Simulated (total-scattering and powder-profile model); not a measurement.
# How small particles of CrFeCoO₄ scatter

CrFeCoO₄ in the orthorhombic space group Imma, a = 6.034 Å, b = 6.086 Å and c = 8.475 Å (computed by DFT). The scattering of X-rays by spheres cut from this crystal, 1, 1.6 and 2.4 nm across, was summed over all pairs of atoms (Debye's formula). The particles keep the crystal's positions; real surfaces would relax.

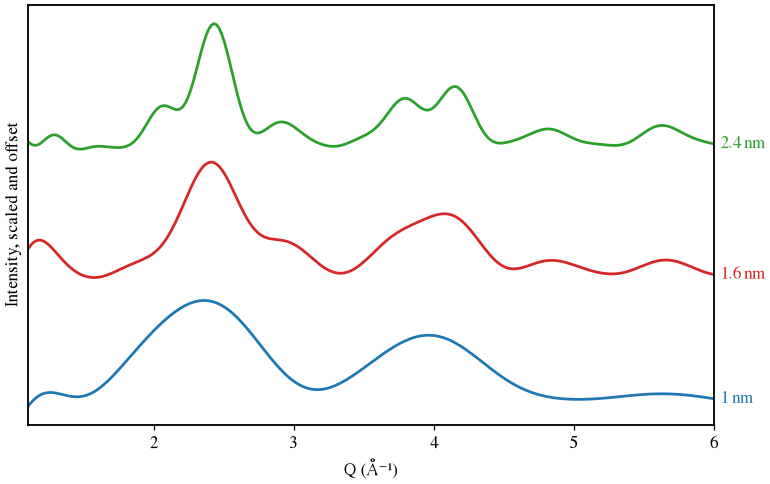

The strongest peak of the largest particle stands at 2.43 Å⁻¹. Its width at half height, counted from the valleys beside it, shrinks from 0.88 Å⁻¹ at 1 nm to 0.26 Å⁻¹ at 2.4 nm. A sphere of diameter D gives peaks about 7/D wide, 0.29 Å⁻¹ for 2.4 nm. The smallest particle has only 51 atoms, the largest 651. With so few, the lines of the crystal become broad humps. Cut out around one atom, the smallest sphere doesn't have the crystal's composition either: it holds 3 Co, 6 Fe, 4 Cr and 38 O atoms. The structure is taken as given: this run doesn't tell whether it is the form that the compound takes at room conditions.
